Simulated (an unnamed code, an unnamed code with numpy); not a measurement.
# BaTe: doping and the phonons, part 3 of 3

Wanted: phonon shifts of BaTe against carrier density. The cell was relaxed beforehand at this level; its volume lies 10.0 % under that of the starting entry.

unnamed code; DFT LDA, scalar-relativistic, plane waves, PAW.

So far, highest frequency (cm⁻¹): step 4 (phonons, charge -0.2 e/cell) 111; step 6 (charge -0.08 e/cell) 113; step 12 (charge 0.02 e/cell) 112. The relaxed cell has a = 4.115 Å (conventional setting).

## 16. Phonons, charge 0.2 e/cell

Contents of input.yaml:

```yaml
crystal:
  lattice:
    - [4.1149485534, 0.0, 0.0]
    - [0.0, 4.1149485534, 0.0]
    - [0.0, 0.0, 4.1149485534]
  atoms:
    - { symbol: Ba, position: [0.0, 0.0, 0.0] }
    - { symbol: Te, position: [0.5, 0.5, 0.5] }
total_charge: 0.2
kpoints:
  mp_grid: { grid: [8, 8, 8] }
hamiltonian:
  xc: lda
scf:
  occupations: { method: fermi_dirac, width: 0.1 }
  n_extra_bands: 8
output:
  eigenvalues: true
phonons:
  method: dfpt
  qmesh: [2, 2, 2]
  temperatures: { t_max: 1000, t_step: 50 }
  qpath:
    path:
      - [[0.0, 0.0, 0.0], [0.0, 0.5, 0.0], [0.5, 0.5, 0.0], [0.0, 0.0, 0.0], [0.5, 0.5, 0.5], [0.0, 0.5, 0.0]]
      - [[0.5, 0.5, 0.5], [0.5, 0.5, 0.0]]
    npoints: 10
```

The run is started by

```bash
$ dft run input.yaml --threads 4 --pin off --max-ram 8192MiB --backend cpu --events-out ev --progress --plain --runs-dir out
```

Numbers of over 12 decimals in the logs are rounded to 6 here.

The program printed:

```text
[...]
Crystal: 2 atoms, lattice volume = 69.678 Å³
Basis set: ecut = 420 eV, 1357 PW (Γ), exchange–correlation on 60×60×60 points (8 copies of the dense FFT grid, shifted against one another)
Bands: 21, of which v1, the nominal top of the filled ones, is band 13 counted from 1 (12 counted from 0)
Symmetry: 48 space group operations
k-points: 35 of 512
[...]
k-point 34: bands = [... 9 lower, -0.3062, 6.1360, 6.1360, 6.1360, 14.5233, 14.5233, 14.5233, 16.4704, ... 4 higher]
[...]
ASR residual: 1.419e-4 → 0.000e0 eV/Å²; symmetrization residual: 3.545e-5 eV/Å²
  ASR residual per site (eV/Å²): 2.96e-6 1.42e-4
  Γ frequencies (cm⁻¹): 0.00 0.00 0.00 87.38 87.38 87.38
--- Phonons (arbitrary-q DFPT): 4 irreducible q on the 2×2×2 mesh ---
[...]
interpolated dispersion: 62 rows × 6 modes
[...]
[key lines of the parts left out:]
SCF converged after 9 iterations
Free energy (F): -12612.018045 eV
Fermi energy:    8.946166 eV
```

Elapsed: 31 s, on 4 threads of Arm Neoverse V2, shared host; peak memory 0.75 GiB; 2 min of CPU time.

No LO-TO term. The phonon branches at the labelled points (cm⁻¹):

| point | branch 1 | branch 2 | branch 3 | branch 4 | branch 5 | branch 6 |
| --- | --- | --- | --- | --- | --- | --- |
| Γ | 0 | 0 | 0 | 87 | 87 | 87 |
| X | 46 | 46 | 68 | 68 | 86 | 102 |
| M | 38 | 64 | 64 | 65 | 109 | 109 |
| Γ | 0 | 0 | 0 | 87 | 87 | 87 |
| R | 80 | 80 | 80 | 91 | 91 | 91 |
| X | 46 | 46 | 68 | 68 | 86 | 102 |
| jump to R | 80 | 80 | 80 | 91 | 91 | 91 |
| M | 38 | 64 | 64 | 65 | 109 | 109 |

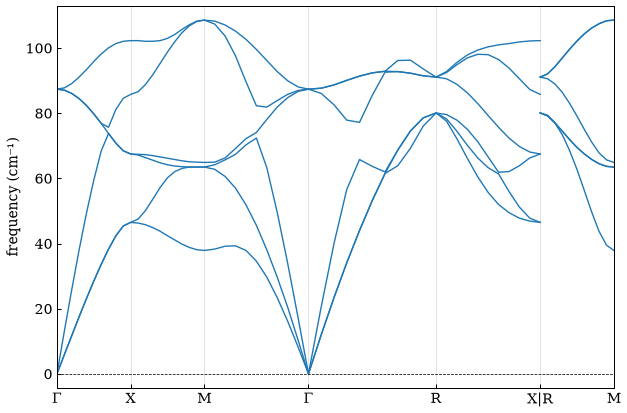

Phonon branches along the path.

The highest branch reaches 109 cm⁻¹ on this path, at M. No branch goes imaginary on this path.

## 17. The series

This step: DFT LDA, scalar-relativistic, plane waves, PAW (unnamed code with numpy post-processing).

At the cell of the ground state; adiabatic phonons, no LO-TO term. Series, by row:

```
cell charge x on a uniform background (positive: holes) (e/cell)  carriers (cm^-3)  pressure change (GPa)  gap between the band sets (eV)  Fermi level - valence top (eV)  largest force component (eV/Å)  highest Γ mode (cm⁻¹)  lowest optical Γ mode (cm⁻¹)  lowest mode off Γ (cm⁻¹)
                                                            -0.2           2.87e21                 -2.255                          0.5738                           1.211                               0                   89.1                          89.1                      40.7
                                                           -0.08           1.15e21                 -0.964                          0.5488                           0.935                               0                   84.5                          84.5                        33
                                                           -0.02           2.87e20                  -0.25                          0.5368                          0.6133                               0                   79.1                          79.1                      27.5
                                                               0                 0                  0.004                          0.5341                               -                               0                   75.8                          75.8                      25.5
                                                            0.02           2.87e20                  0.173                           0.549                         -0.0276                               0                   77.1                          77.1                      27.3
                                                            0.08           1.15e21                  0.694                           0.596                         -0.2325                               0                   81.3                          81.3                      31.8
                                                             0.2           2.87e21                  1.749                          0.6881                          -0.396                               0                   87.4                          87.4                      37.9
```

The frequency by cell charge x on a uniform background (positive: holes):

```csv
cell charge x on a uniform background (positive: holes) (e/cell),highest Γ mode (cm⁻¹),lowest optical Γ mode (cm⁻¹),lowest mode off Γ (cm⁻¹)
-0.200,89.1,89.1,40.7
-0.080,84.5,84.5,33
-0.020,79.1,79.1,27.5
0.000,75.8,75.8,25.5
0.020,77.1,77.1,27.3
0.080,81.3,81.3,31.8
0.200,87.4,87.4,37.9
```

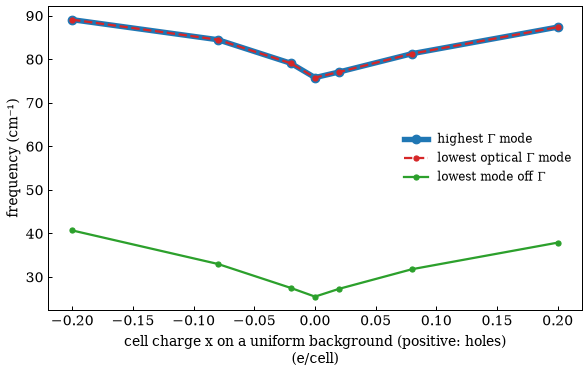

Frequency, plotted against cell charge x on a uniform background (positive: holes).

## 18. Results

| Property | Result |
| --- | --- |
| cell charge x on a uniform background (positive: holes) (e/cell), first and last | -0.2 and 0.2 |
| pressure change (GPa), first and last | -2.255 and 1.749 |
| gap between the band sets (eV), first and last | 0.5738 and 0.6881 |
| Fermi level - valence top (eV), first and last | 1.211 and -0.396 |
| highest Γ mode (cm⁻¹), first and last | 89.1 and 87.4 |
| lowest optical Γ mode (cm⁻¹), first and last | 89.1 and 87.4 |
| lowest mode off Γ (cm⁻¹), first and last | 40.7 and 37.9 |

With electrons at 2.9e21 cm⁻³ the highest zone-centre frequency rises by 17.5 %. With holes at 2.9e21 cm⁻³ the highest zone-centre frequency rises by 15.3 %. The highest zone-centre frequency goes from 76 to 87 cm⁻¹ at the last point. The lowest frequency off the zone centre on the q-mesh goes from 26 to 38 cm⁻¹ at the last point. Frequencies are ranked by size, not followed by pattern, so where modes cross a single mode can soften far more than these figures show. The ions stay at the places of the neutral crystal. The added charge is neutralised by a uniform background, so no dopant atoms are present, and the pressure of such a cell depends on that convention. Spin–orbit coupling is left out, which can shift and split bands of the heavier elements.

[Launcher and loader lines and one remark on files are left out of these logs.]

[Logs are printed without paths, hosts, clocks, repeated set-up lines and the standing remarks that a program may print on its own settings, such as how far it seeks lower states.]

[Hosts, paths, dates, database ids (printed as entryN), source tags and the programs' standing remarks are cut or masked in the printed files.]
